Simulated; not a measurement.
# Optical absorption of Ga₂CdSe₄ by r²SCAN, PBEsol and LDA

Ga₂CdSe₄ in the tetragonal space group I4̄, a = 5.743 Å and c = 10.730 Å. The same cell was run with r²SCAN, PBEsol and LDA on 8 × 8 × 8 k-points with the bands interpolated in between, from independent transitions between the bands. The plot shows ε₂ for a field across the optic axis.

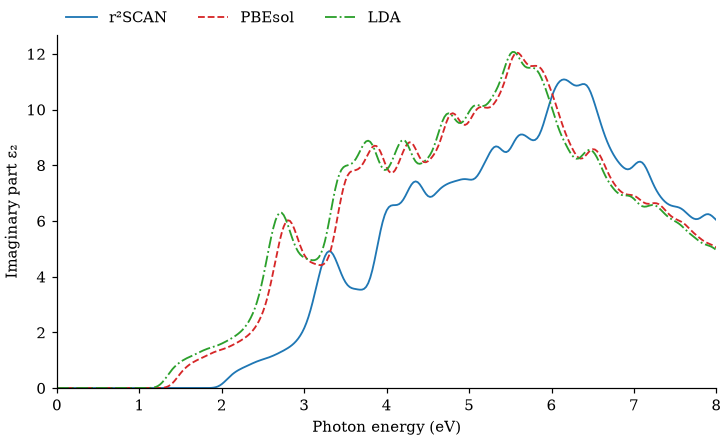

| functional | smallest vertical gap (eV) | ε∞, field across the optic axis |
| --- | --- | --- |
| r²SCAN | 1.92 | 6.74 |
| PBEsol | 1.34 | 8.04 |
| LDA | 1.21 | 8.33 |

r²SCAN opens the widest vertical gap, 1.92 eV, 0.71 eV more than LDA, and has the lowest ε∞. Moved up by 0.60 eV, the curve of LDA stays within 13 % of the tallest peak from that of r²SCAN. Excitons are missing, so measured absorption is stronger near its onset. Local fields are left out. All of these functionals as a rule give too small a gap.

Unless a measurement is named, the values are calculated.

What the underlying runs cost (SCF, optical response and bands, CdGa2Se4, 7 atoms, k-mesh 6×6×6, dense mesh 8×8×8), all on 4 threads of Intel Xeon Platinum 8488C (Sapphire Rapids), shared host:

| level | cutoff | wall time |
| --- | --- | --- |
| PBEsol | 420 eV | 2.7 min |
| LDA | 420 eV | 2.5 min |
| r2SCAN | 500 eV | 4.3 min |
